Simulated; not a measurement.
# PH₂ (doublet): from a generated start to a stationary point

Where does this start of PH₂ (doublet) end when it is relaxed?

Computed with an electronic-structure code, Gaussian basis. Level: UKS PBE0/def2-SVP.

### Step 1. The starting structure

3 atoms, charge 0, spin multiplicity 2.

Atoms are counted from 1 here; the program's logs count them from 0.

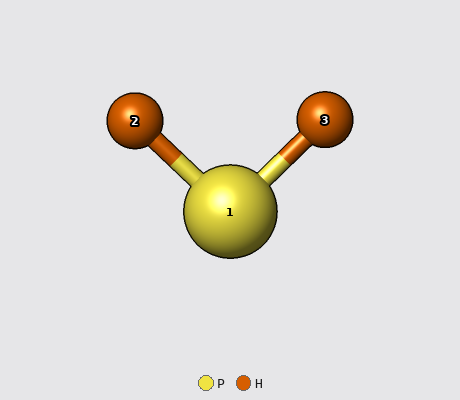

Start geometry, drawn with phosphorus yellow, hydrogen orange; atoms are numbered from 1 in the order of the file.

The start is a generated structure. Sticks and bond lists go by distance. 

### Step 2. Relaxation

Contents of in.yaml:

```yaml
crystal:
  periodic: [false, false, false]
  atoms:
    - {symbol: P, position_ang: [0.342930, -0.324040, -0.328340]}
    - {symbol: H, position_ang: [-0.980130, -0.641150, -0.055640]}
    - {symbol: H, position_ang: [0.024300, 0.995700, -0.616530]}
basis:
  gaussian: {orbitals: def2-SVP}
magnetization: {spin_polarized: true, initial_magnetization: 1}
hamiltonian: {xc: pbe0}
relax: {f_tol: 0.01, max_steps: 150}
```

On the command line:

```console
> dft run in.yaml --threads 1 --pin off --events-out ev --progress --plain --max-ram 16896MiB --backend cuda --devices 0, --max-vram 18GiB
```

What it wrote:

```text
Functional definition: PBE0
  name "PBE0"
  cite "Adamo & Barone, J. Chem. Phys. 110, 6158 (1999) doi:10.1063/1.478522"
  cite "Perdew, Burke & Ernzerhof, Phys. Rev. Lett. 77, 3865 (1996) doi:10.1103/PhysRevLett.77.3865"
  parent pbe
  parameter a = 0.25
  parameter kappa = 0.804
  parameter beta = 0.06672455060314922
  exchange = (1 - a)*pbe_x(kappa = kappa, mu = beta*pi^2/3) + a*exact_x
  correlation = pbe_c(beta = beta)
282 factors; integrals over basis functions are off by at most 2.6e-4 eV
mean field evaluation 1: about -9313.2339 eV, gradient 4.3e0 eV
mean field evaluation 2: about -9313.3654 eV, gradient 1.7e0 eV
mean field evaluation 4: about -9313.3858 eV, gradient 8.0e-2 eV
mean field evaluation 8: about -9313.3854 eV, gradient 8.4e-4 eV
mean field -9313.38539228 eV, -342.2606003270 hartree, gradient 2.8e-5 eV, S^2 0.755024; 0 other end points of the search recorded, 0 dependent functions left out
the calculation of the forces begins
reference -9313.38540578 eV, -342.2606008232 hartree; 9, 8 occupied and 19, 20 virtual orbitals, 282 factors
relax step   1: F+E_penalty+E_count = -9313.38539228 eV  Δ(F+E_penalty+E_count) = +0.000e0 eV  max|allowed force component| = 1.250e0 eV/Å  Δτ_max = 0.0000 Å  (24 SCF iters, accepted)
these checks for a lower state are left out or cut short: starts, cluster_reference, orbital_swaps, neighbouring_geometries, increment
282 factors; integrals over basis functions are off by at most 2.9e-4 eV
mean field evaluation 16: about -9313.4245 eV, gradient 9.8e-3 eV
mean field -9313.42454561 eV, -342.2620391852 hartree, gradient 8.0e-6 eV, S^2 0.755094; 0 other end points of the search recorded, 0 dependent functions left out
the calculation of the forces begins
reference -9313.42455911 eV, -342.2620396814 hartree; 9, 8 occupied and 19, 20 virtual orbitals, 282 factors
relax step   2: F+E_penalty+E_count = -9313.42454561 eV  Δ(F+E_penalty+E_count) = -3.915e-2 eV  max|allowed force component| = 4.345e-1 eV/Å  Δτ_max = 0.0178 Å  (23 SCF iters, accepted)
these checks for a lower state are left out or cut short: starts, cluster_reference, orbital_swaps, neighbouring_geometries, increment
282 factors; integrals over basis functions are off by at most 3.1e-4 eV
mean field -9313.43046385 eV, -342.2622566768 hartree, gradient 2.0e-5 eV, S^2 0.755138; 0 other end points of the search recorded, 0 dependent functions left out
the calculation of the forces begins
reference -9313.43047737 eV, -342.2622571733 hartree; 9, 8 occupied and 19, 20 virtual orbitals, 282 factors
relax step   3: F+E_penalty+E_count = -9313.43046385 eV  Δ(F+E_penalty+E_count) = -5.918e-3 eV  max|allowed force component| = 1.623e-2 eV/Å  Δτ_max = 0.0098 Å  (22 SCF iters, accepted)
these checks for a lower state are left out or cut short: starts, cluster_reference, orbital_swaps, neighbouring_geometries, increment
282 factors; integrals over basis functions are off by at most 3.1e-4 eV
mean field -9313.43047773 eV, -342.2622571868 hartree, gradient 1.3e-5 eV, S^2 0.755140; 0 other end points of the search recorded, 0 dependent functions left out
the calculation of the forces begins
reference -9313.43049125 eV, -342.2622576835 hartree; 9, 8 occupied and 19, 20 virtual orbitals, 282 factors
relax step   4: F+E_penalty+E_count = -9313.43047773 eV  Δ(F+E_penalty+E_count) = -1.388e-5 eV  max|allowed force component| = 1.904e-3 eV/Å  Δτ_max = 0.0013 Å  (18 SCF iters, accepted)
282 factors; integrals over basis functions are off by at most 3.1e-4 eV
mean field evaluation 32: about -9313.4305 eV, gradient 1.3e-5 eV
mean field -9313.43047773 eV, -342.2622571868 hartree, gradient 1.3e-5 eV, S^2 0.755140; 1 other end points of the search recorded, 0 dependent functions left out
the calculation of the forces begins
reference -9313.43049125 eV, -342.2622576835 hartree; 9, 8 occupied and 19, 20 virtual orbitals, 282 factors
Total energy: -9313.43049125 eV, -342.2622576835 hartree
Atom 0 at     0.364901    -0.337329    -0.328166 Å, force     0.001904    -0.001159     0.000017 eV/Å
Atom 1 at    -1.004012    -0.655413    -0.048553 Å, force    -0.000184     0.001833    -0.000438 eV/Å
Atom 2 at     0.026210     1.023251    -0.623791 Å, force    -0.001720    -0.000674     0.000421 eV/Å
Dipole moment:    -0.147489     0.090042    -0.001383 e Å
```

Run time: 6 s. Hardware: 1 × NVIDIA H100 80GB HBM3 with 1 thread of AMD EPYC 7R13 (Zen 3), shared host; peak host memory 1.6 GiB.

Step by step:

| step | energy from step 1 (eV) | largest force component (eV/Å) |
| --- | --- | --- |
| 1 | 0.0000 | 1.2498 |
| 2 | -0.0392 | 0.4345 |
| 3 | -0.0451 | 0.0162 |
| 4 | -0.0451 | 0.0019 |

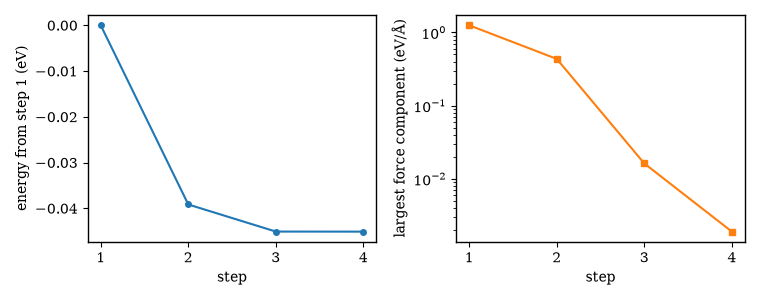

Energy and largest force along the relaxation.

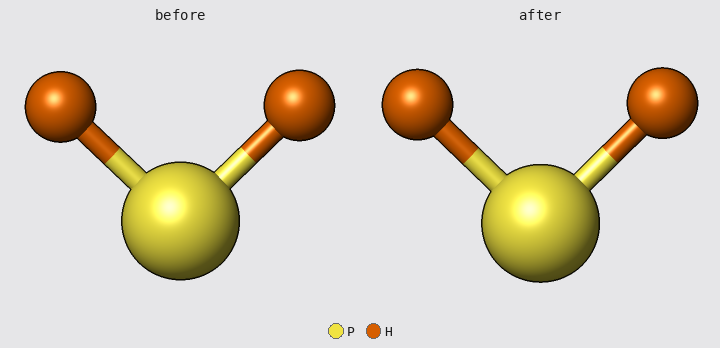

Before and after, at one scale.

Close pairs (by a distance rule), those that changed most:

| bond | before (Å) | after (Å) | change (Å) |
| --- | --- | --- | --- |
| P1–H2 | 1.388 | 1.433 | +0.045 |
| P1–H3 | 1.388 | 1.433 | +0.045 |

Mulliken charges at the end point, from the report:

```csv
atom,value (e)
P1,0.01
H2,0.00
H3,0.00
```

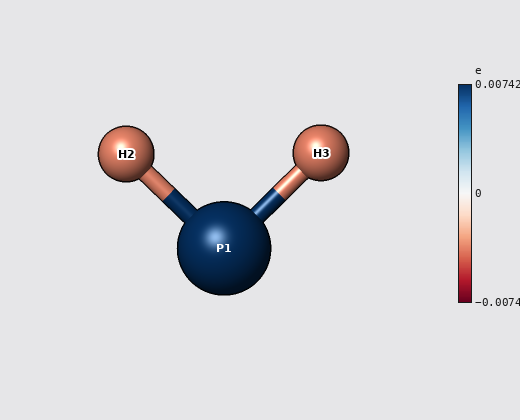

Mulliken charges at the end point, from the report, as colours on the atoms.

At the end: Bond lengths: P1–H2 1.433 Å, P1–H3 1.433 Å. Angles: H2–P1–H3 91.4°.

### Step 3. Summary of results

```
                  quantity          value
                     steps              4
             energy gained       0.045 eV
shift from the start (rms)        0.028 Å
              total energy  -9313.4305 eV
             dipole moment         0.83 D
                      ⟨S²⟩          0.755
```

The bonds of the start are those of the end. P1–H2 went from 1.388 to 1.433 Å. No vibrations were run, so this is a stationary point, not a proven minimum, and this spin need not be the ground state's.
